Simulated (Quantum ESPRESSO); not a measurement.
# TlF monolayer: projected density of states

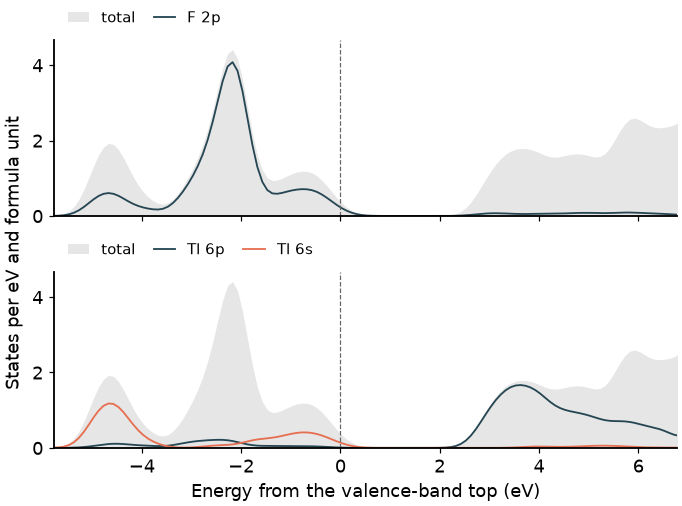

TlF monolayer; a = 3.776 Å in the plane. Computed with PBEsol in Quantum ESPRESSO (a plane-wave cutoff of 544 eV and 8 × 8 × 1 k-points). The curves are smoothed (Gaussian, σ = 0.26 eV). Zero is the top of the valence band.

At the top of the valence band, within 1 eV of its edge, the states are a mix of F 2p (60 %) and Tl 6s (35 %). A gap of 2.8 eV follows; the lowest empty states (up to 1.5 eV above the edge) are nearly all Tl 6p (92 %). The highest peak of filled states in the plot, at about −2.2 eV, is nearly all F 2p (94 %).

PBEsol as a rule gives too small a gap. Spin–orbit coupling is left out. It splits the 6p states of Tl by over 1 eV, which narrows such gaps, often by several tenths of an eV.

Measured cost of this study's runs, whether or not they are used above (PBEsol, TlF, 2 atoms, k-mesh 8×8×1, cutoff 544.2 eV), all on 8 MPI ranks of AMD EPYC 7B13 (Zen 3), shared host:

| program | run | wall time |
| --- | --- | --- |
| Quantum ESPRESSO's pw.x | SCF | 20 s |
| Quantum ESPRESSO's projwfc.x | projections | 1.4 s |

Each time is that of one step. Some steps read the files of earlier runs, which need not all be listed here.

[This study's Quantum ESPRESSO runs used version 7.5.]
